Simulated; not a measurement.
# Single-point calculation of Al8Ga24CuN32 (part 1 of 3)

System: Al8Ga24CuN32 (defect cell, 65 atoms in the cell).
Method: DFT PBE, scalar-relativistic, plane waves, PAW, spin-polarised.

The structure derives from a Materials Project entry.

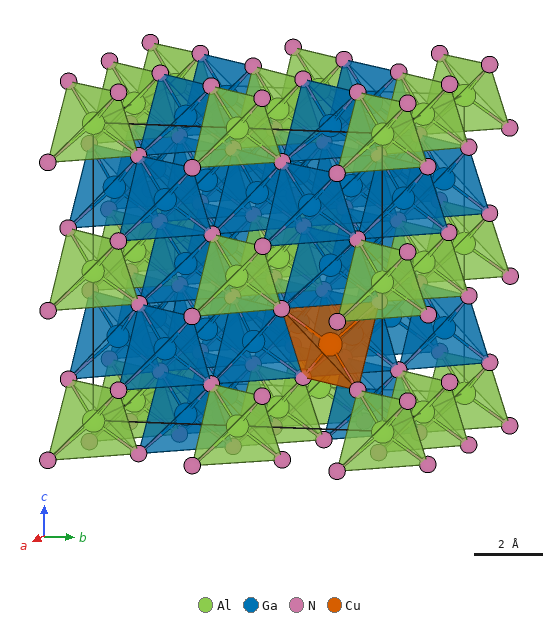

Fig. 1: The structure (polyhedral view of the cell of the calculation, seen slightly off an axis; polyhedra are completed across the faces of the cell). An atom can appear more than once, as a periodic image.

## Input
```yaml
crystal:
  lattice:
    - [8.943371, 0.0, 0.0]
    - [0.0, 8.943371, 0.0]
    - [0.0, 0.0, 8.943371]
  atoms:
    - { symbol: Al, position: [0.0023962998, 0.0022715053, -0.0020192874] }
    - { symbol: Al, position: [0.0007401807, 0.0006187254, 0.5008181854] }
    - { symbol: Al, position: [0.0007515101, 0.4994146288, -0.0003943257] }
    - { symbol: Al, position: [0.0024271811, 0.497731468, 0.5025081547] }
    - { symbol: Al, position: [0.4995435519, 0.00061375, -0.0003767705] }
    - { symbol: Al, position: [0.4978954804, 0.0022593174, 0.5024898191] }
    - { symbol: Al, position: [0.4978705198, 0.4977278174, -0.0020469778] }
    - { symbol: Al, position: [0.4995542036, 0.4993894792, 0.5008127024] }
    - { symbol: Ga, position: [0.2501577227, 0.2499943903, -0.0007108458] }
    - { symbol: Ga, position: [0.2501751259, 0.2499855223, 0.5011968764] }
    - { symbol: Ga, position: [0.2501619019, 0.7500004057, -0.0027156099] }
    - { symbol: Ga, position: [0.2501719315, 0.7500082336, 0.503167651] }
    - { symbol: Ga, position: [0.7501705881, 0.2499954066, -0.002697726] }
    - { symbol: Ga, position: [0.7501867895, 0.2500081167, 0.5031812263] }
    - { symbol: Ga, position: [0.7501581436, 0.7499963003, -0.015400654] }
    - { symbol: Ga, position: [0.7501821176, 0.749992071, 0.515851576] }
    - { symbol: Ga, position: [0.2501786728, 0.0029630636, 0.250230037] }
    - { symbol: Ga, position: [0.2501636626, 0.0009634501, 0.7502243195] }
    - { symbol: Ga, position: [0.2501663309, 0.497068951, 0.2502411113] }
    - { symbol: Ga, position: [0.2501650821, 0.4990404926, 0.7502312922] }
    - { symbol: Ga, position: [0.7501897405, 0.0156172052, 0.250209771] }
    - { symbol: Ga, position: [0.7501758059, 0.0029634099, 0.7502282691] }
    - { symbol: Ga, position: [0.7501875335, 0.4843784938, 0.2502510916] }
    - { symbol: Ga, position: [0.750155948, 0.497072103, 0.7502381904] }
    - { symbol: Ga, position: [0.003086593, 0.2500063216, 0.2502367776] }
    - { symbol: Ga, position: [0.0011147692, 0.2499874224, 0.7502397822] }
    - { symbol: Ga, position: [0.0157880015, 0.7499753883, 0.2502639225] }
    - { symbol: Ga, position: [0.0031082982, 0.7500075707, 0.7502296344] }
    - { symbol: Ga, position: [0.497210787, 0.2499956042, 0.2502240011] }
    - { symbol: Ga, position: [0.4992106315, 0.2500008895, 0.7502140507] }
    - { symbol: Ga, position: [0.4845416439, 0.7500156252, 0.2502183943] }
    - { symbol: Ga, position: [0.497228256, 0.7499938157, 0.7502440946] }
    - { symbol: "N", position: [0.3773239812, 0.3771742681, 0.1218368287] }
    - { symbol: "N", position: [0.3778204276, 0.3776583421, 0.6225679204] }
    - { symbol: "N", position: [0.3749869548, 0.8798843963, 0.1203492675] }
    - { symbol: "N", position: [0.3773379813, 0.8783882581, 0.6230701971] }
    - { symbol: "N", position: [0.8800377982, 0.3748388481, 0.1203494389] }
    - { symbol: "N", position: [0.8785594729, 0.3771822895, 0.623080486] }
    - { symbol: "N", position: [0.8819565549, 0.8817904387, 0.1184199285], spin: 0.2 }
    - { symbol: "N", position: [0.8800412561, 0.8798854489, 0.6254040934] }
    - { symbol: "N", position: [0.3773440224, 0.122833214, 0.378618718] }
    - { symbol: "N", position: [0.3778103396, 0.1223601001, 0.877878565] }
    - { symbol: "N", position: [0.3749935151, 0.6201410065, 0.3800866045] }
    - { symbol: "N", position: [0.3773201259, 0.6216146495, 0.8773959435] }
    - { symbol: "N", position: [0.8800256883, 0.1251822319, 0.3800976766] }
    - { symbol: "N", position: [0.8785478303, 0.122829735, 0.8774139752] }
    - { symbol: "N", position: [0.8819955224, 0.6181826528, 0.3820442178], spin: 0.2 }
    - { symbol: "N", position: [0.8800292226, 0.6201449672, 0.8750444519] }
    - { symbol: "N", position: [0.1229978295, 0.3771813731, 0.3786362088] }
    - { symbol: "N", position: [0.1224991016, 0.377662587, 0.8778985982] }
    - { symbol: "N", position: [0.1253382303, 0.8798944208, 0.3801012751] }
    - { symbol: "N", position: [0.1229833211, 0.8784099819, 0.8774089259] }
    - { symbol: "N", position: [0.6202842218, 0.3748273142, 0.3801058252] }
    - { symbol: "N", position: [0.6217571989, 0.3771715641, 0.8774078537] }
    - { symbol: "N", position: [0.6183456766, 0.8818143563, 0.3820263711], spin: 0.2 }
    - { symbol: "N", position: [0.6202924697, 0.8798926345, 0.8750631857] }
    - { symbol: "N", position: [0.1229764143, 0.1228267391, 0.1218436543] }
    - { symbol: "N", position: [0.1224962158, 0.1223380175, 0.6225710601] }
    - { symbol: "N", position: [0.1253347636, 0.6201298202, 0.1203527212] }
    - { symbol: "N", position: [0.1229985666, 0.6216238032, 0.6230606088] }
    - { symbol: "N", position: [0.6202823134, 0.1251613895, 0.1203535309] }
    - { symbol: "N", position: [0.6217794092, 0.1228272629, 0.6230465948] }
    - { symbol: "N", position: [0.6183449664, 0.6182049476, 0.1183825425], spin: 0.2 }
    - { symbol: "N", position: [0.6202879959, 0.6201245455, 0.6254000225] }
    - { symbol: Cu, position: [0.7501968358, 0.7499770115, 0.250257698], spin: 0.2 }
magnetization:
  spin_polarized: true
basis:
  ecutwfc: 420
  fft_grid_basis: typed
kpoints:
  mp_grid: { grid: [2, 2, 2] }
hamiltonian:
  xc: pbe
  pseudopotentials: { kind: paw }
scf:
  occupations: { method: gaussian, width: 0.05 }
output:
  forces: true
  stress: false
  eigenvalues: true
  bader: true
  write_density: true
  volumetric_format: npy
  populations: true
```

Run on 8 threads of Intel Xeon (Granite Rapids), 32 GiB of memory available, shared host.

Command:
```bash
dft run input.yaml --threads 8 --pin off --max-ram 16384MiB --backend cpu --events-out ev --progress --plain --runs-dir out
```

## Log
```
Engine: dft, x86_64-unknown-linux-gnu
Pseudopotentials: kind: paw
Pseudopotential: Al, paw, valence charge 3, recommended cutoff 420 eV (normal), Al.paw
Pseudopotential: Ga, paw, valence charge 13, recommended cutoff 420 eV (normal), Ga.paw
Pseudopotential: N, paw, valence charge 5, recommended cutoff 420 eV (normal), N.paw
Pseudopotential: Cu, paw, valence charge 19, recommended cutoff 420 eV (normal), Cu.paw
Functional definition: PBE
  parameter kappa = 0.804
  parameter beta = 0.06672455060314922
  exchange = pbe_x(kappa = kappa, mu = beta*pi^2/3)
  correlation = pbe_c(beta = beta)
Crystal: 65 atoms, lattice volume = 715.326 Å³
Basis set: ecut = 420 eV, 13949 PW (Γ), exchange–correlation on 120×120×120 points (8 copies of the dense FFT grid, shifted against one another)
Bands: 323, of which v1, the nominal top of the filled ones, is band 258 counted from 1 (257 counted from 0)
Symmetry: 1 space group operations
Space group: P1 (ITA 1), of the structure as read, at distance tolerance 8.9e-5 Å
Magnetic group: BNS 1.1 (UNI 1), of the structure as read, at distance tolerance 8.9e-5 Å
k-points: 8
Non-local potential: Al, projectors of the file, l = 0: 2, l = 1: 2, l = 2: 1
Non-local potential: Ga, projectors of the file, l = 0: 2, l = 1: 2, l = 2: 3, l = 3: 1
Non-local potential: N, projectors of the file, l = 0: 2, l = 1: 2, l = 2: 1
Non-local potential: Cu, projectors of the file, l = 0: 3, l = 1: 2, l = 2: 3, l = 3: 1
PAW form: soft (Blöchl's): semilocal exchange-correlation on the pseudo side does not see the compensation charge
PAW one-centre angular grid: Al, 110 points (default); XC on 64 Gauss nodes
PAW one-centre angular grid: Ga, 590 points (default); XC on 64 Gauss nodes
PAW one-centre angular grid: N, 110 points (default); XC on 64 Gauss nodes
PAW one-centre angular grid: Cu, 590 points (default); XC on 64 Gauss nodes
Initial density: superposition of atomic densities (chi_scale 0.1, normalization cell, long waves kept (reshape's long-wave potential 0.21 eV rms))
Starting moments: Σ|m| = 1 μB on 5 of 65 sites
Initial wavefunctions: pseudopotential atomic-orbital guess
Functional: x = pbe(κ = 0.804, μ = 0.2195149727645171), c = pbe(β = 0.06672455060314922)
SCF iter   1: F=—  HF=-114068.178615 eV  |F-HF|=—  |Δ(HF+E_count)|=         —  Δρ=5.69e-2 (↑5.55e-2 ↓5.69e-2)  dr2=9.09e1  dr2_m=1.38e-1  M=0.000 μB ∫|m|=0.254 μB  β_m=0.30  ethr=3.10e-3  ⟨swp⟩=5.8  Hψ=18762  notcnv=0  defer=187
preconditioner: auto → Resta (q_TF=auto, 2.583 Å⁻¹)  ε∞=4.6  [insulator: Δε(μ)=0.252 eV  Ē_g=16.575 eV  σ=0.050 eV  W_gap=1.00  n_scr=202 (ndim 8)  ℏωp=31.3 eV  f_vac=0.000  D(μ)=0.01/eV (n_scr^D=0)  ε∞_Penn≈4.6]
spin=Collinear: Resta preconditioning applied to the charge; magnetization (m = ρ↑ − ρ↓) channel mixes plain (no charge-response kernel on spin).
SCF iter   2: F=—  HF=-114049.333829 eV  |F-HF|=—  |Δ(HF+E_count)|=    1.88e1  Δρ=3.18e-2 (↑3.12e-2 ↓3.18e-2)  dr2=2.64e1  dr2_m=7.32e-2  M=0.000 μB ∫|m|=0.202 μB  β_m=0.30  ethr=3.10e-3  ⟨swp⟩=2.0  Hψ=7663  notcnv=0  defer=928
SCF iter   3: F=—  HF=-114042.918294 eV  |F-HF|=—  |Δ(HF+E_count)|=    6.42e0  Δρ=1.53e-2 (↑1.53e-2 ↓1.49e-2)  dr2=3.25e0  dr2_m=3.68e-2  M=0.125 μB ∫|m|=0.188 μB  β_m=0.30  ethr=3.10e-3  ⟨swp⟩=2.8  Hψ=10624  notcnv=0  defer=940
SCF iter   4: F=—  HF=-114042.408729 eV  |F-HF|=—  |Δ(HF+E_count)|=   5.10e-1  Δρ=3.40e-3 (↑3.40e-3 ↓3.14e-3)  dr2=1.90e-1  dr2_m=2.06e-2  M=0.104 μB ∫|m|=0.151 μB  β_m=0.30  ethr=6.31e-4  ⟨swp⟩=3.0  Hψ=6966  notcnv=0  defer=930
SCF iter   5: F=—  HF=-114042.438418 eV  |F-HF|=—  |Δ(HF+E_count)|=   2.97e-2  Δρ=2.60e-3 (↑2.34e-3 ↓2.60e-3)  dr2=5.62e-2  dr2_m=1.17e-2  M=0.087 μB ∫|m|=0.126 μB  β_m=0.30  ethr=3.70e-5  ⟨swp⟩=2.0  Hψ=5788  notcnv=0  defer=930
SCF iter   6: F=—  HF=-114042.466957 eV  |F-HF|=—  |Δ(HF+E_count)|=   2.85e-2  Δρ=1.77e-3 (↑1.77e-3 ↓1.51e-3)  dr2=2.26e-2  dr2_m=6.67e-3  M=0.077 μB ∫|m|=0.107 μB  β_m=0.30  ethr=1.09e-5  ⟨swp⟩=2.0  Hψ=9004  notcnv=0  defer=933
SCF iter   7: F=—  HF=-114042.482075 eV  |F-HF|=—  |Δ(HF+E_count)|=   1.51e-2  Δρ=8.80e-4 (↑8.27e-4 ↓8.80e-4)  dr2=2.71e-3  dr2_m=3.85e-3  M=0.068 μB ∫|m|=0.091 μB  β_m=0.30  ethr=4.38e-6  ⟨swp⟩=2.8  Hψ=8175  notcnv=0  defer=933
Mixer restart at iter 7: flushing history
spin-set hold released at iteration 7 (site moments contracting): the magnetisation degrees of freedom join the quasi-Newton model from the next iteration; the mixer history was flushed
SCF iter   8: F=—  HF=-114042.482901 eV  |F-HF|=—  |Δ(HF+E_count)|=   8.26e-4  Δρ=6.43e-4 (↑6.43e-4 ↓6.39e-4)  dr2=1.20e-3  dr2_m=2.24e-3  M=0.060 μB ∫|m|=0.078 μB  β_m=0.62  ethr=5.25e-7  ⟨swp⟩=2.0  Hψ=5981  notcnv=0  defer=933
SCF iter   9: F=—  HF=-114042.485320 eV  |F-HF|=—  |Δ(HF+E_count)|=   2.42e-3  Δρ=4.66e-4 (↑3.77e-4 ↓4.66e-4)  dr2=2.83e-3  dr2_m=1.73e-4  M=0.038 μB ∫|m|=0.043 μB  β_m=0.51  ethr=2.34e-7  ⟨swp⟩=2.3  Hψ=8569  notcnv=0  defer=933
SCF iter  10: F=—  HF=-114042.484920 eV  |F-HF|=—  |Δ(HF+E_count)|=   4.00e-4  Δρ=1.40e-4 (↑1.40e-4 ↓1.17e-4)  dr2=2.21e-4  dr2_m=3.21e-5  M=0.031 μB ∫|m|=0.034 μB  β_m=0.47  ethr=2.34e-7  ⟨swp⟩=2.6  Hψ=8731  notcnv=0  defer=933
SCF iter  11: F=—  HF=-114042.484916 eV  |F-HF|=—  |Δ(HF+E_count)|=   4.02e-6  Δρ=5.03e-5 (↑4.62e-5 ↓5.03e-5)  dr2=1.98e-5  dr2_m=9.95e-6  M=0.026 μB ∫|m|=0.028 μB  β_m=0.73  ethr=4.30e-8  ⟨swp⟩=2.0  Hψ=8874  notcnv=0  defer=933
SCF iter  12: F=—  HF=-114042.484888 eV  |F-HF|=—  |Δ(HF+E_count)|=   2.81e-5  Δρ=2.14e-5 (↑2.14e-5 ↓1.70e-5)  dr2=4.97e-6  dr2_m=8.44e-7  M=0.018 μB ∫|m|=0.019 μB  β_m=0.69  ethr=3.84e-9  ⟨swp⟩=2.0  Hψ=8578  notcnv=0  defer=933
SCF iter  13: F=—  HF=-114042.484889 eV  |F-HF|=—  |Δ(HF+E_count)|=   1.02e-6  Δρ=6.42e-6 (↑6.42e-6 ↓5.78e-6)  dr2=6.64e-8  dr2_m=2.18e-7  M=0.014 μB ∫|m|=0.015 μB  β_m=0.84  ethr=1.94e-11  ⟨swp⟩=14.4  Hψ=34028  notcnv=0
SCF iter  14: F=—  HF=-114042.484890 eV  |F-HF|=—  |Δ(HF+E_count)|=   1.33e-6  Δρ=4.60e-6 (↑4.41e-6 ↓4.60e-6)  dr2=1.09e-7  dr2_m=1.00e-7  M=0.010 μB ∫|m|=0.010 μB  β_m=0.92  ethr=1.29e-11  ⟨swp⟩=4.5  Hψ=17830  notcnv=0
SCF iter  15: F=—  HF=-114042.484891 eV  |F-HF|=—  |Δ(HF+E_count)|=   8.03e-7  Δρ=2.94e-6 (↑2.94e-6 ↓2.66e-6)  dr2=8.32e-8  dr2_m=3.39e-8  M=0.006 μB ∫|m|=0.006 μB  β_m=0.85  ethr=1.29e-11  ⟨swp⟩=3.0  Hψ=19881  notcnv=0
SCF iter  16: F=—  HF=-114042.484891 eV  |F-HF|=—  |Δ(HF+E_count)|=   2.57e-7  Δρ=1.73e-6 (↑1.73e-6 ↓1.70e-6)  dr2=1.89e-8  dr2_m=1.23e-8  M=0.004 μB ∫|m|=0.004 μB  β_m=0.93  ethr=1.29e-11  ⟨swp⟩=3.9  Hψ=13737  notcnv=0
SCF iter  17: F=—  HF=-114042.484892 eV  |F-HF|=—  |Δ(HF+E_count)|=   1.66e-7  Δρ=7.80e-7 (↑7.80e-7 ↓7.33e-7)  dr2=8.37e-9  dr2_m=1.17e-9  M=0.001 μB ∫|m|=0.001 μB  β_m=0.83  ethr=3.68e-12  ⟨swp⟩=4.1  Hψ=15945  notcnv=0
SCF iter  18: F=-114042.484892 eV  HF=-114042.484892 eV  |F-HF|=1.71e-8  |Δ(HF+E_count)|=   1.41e-8  Δρ=9.07e-7 (↑8.67e-7 ↓9.07e-7)  dr2=1.47e-8  dr2_m=3.28e-10  M=0.001 μB ∫|m|=0.001 μB  ethr=1.63e-12  ⟨swp⟩=4.2  Hψ=15057  notcnv=0
SCF 1 converged in 18 iterations: F = -114042.484892 eV  dr2 = 1.47e-8
  greatest PAW one-centre occupation: 1.000 electrons in one spin orbital (limit 2), on the Cu atom at site 64 (counted from 0), in its partial waves of l = 0
```

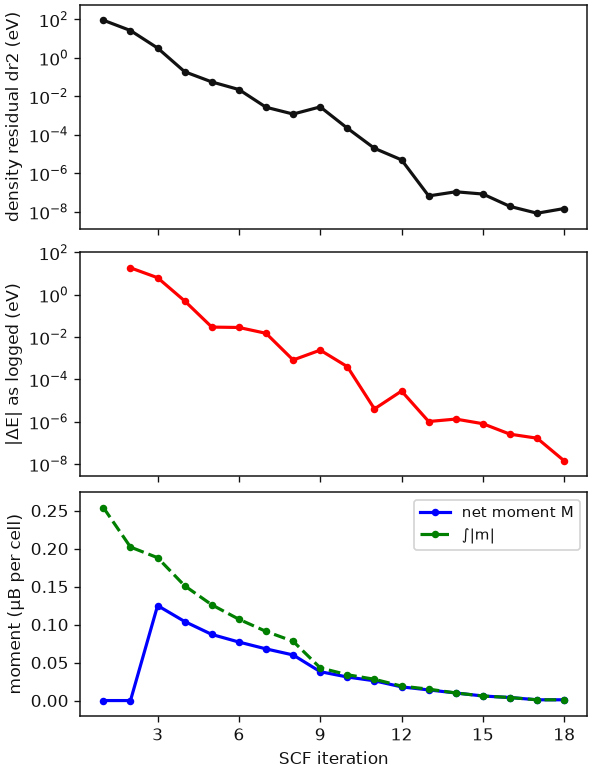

Fig. 2: Convergence of the self-consistent field: density residual dr2, size of the energy change and magnetic moment against the SCF iteration. The residual comes down, with one marked jump up, by a factor of about 2.5, at step 9. The net moment starts and ends at 0.0 μB per cell, and ∫|m| falls to zero.

The run behind this (65 atoms in its input) needed 2.4 min of wall time on 8 threads of Intel Xeon 6975P-C (Granite Rapids). The machine was shared, so the time is rough. The program was a development build.
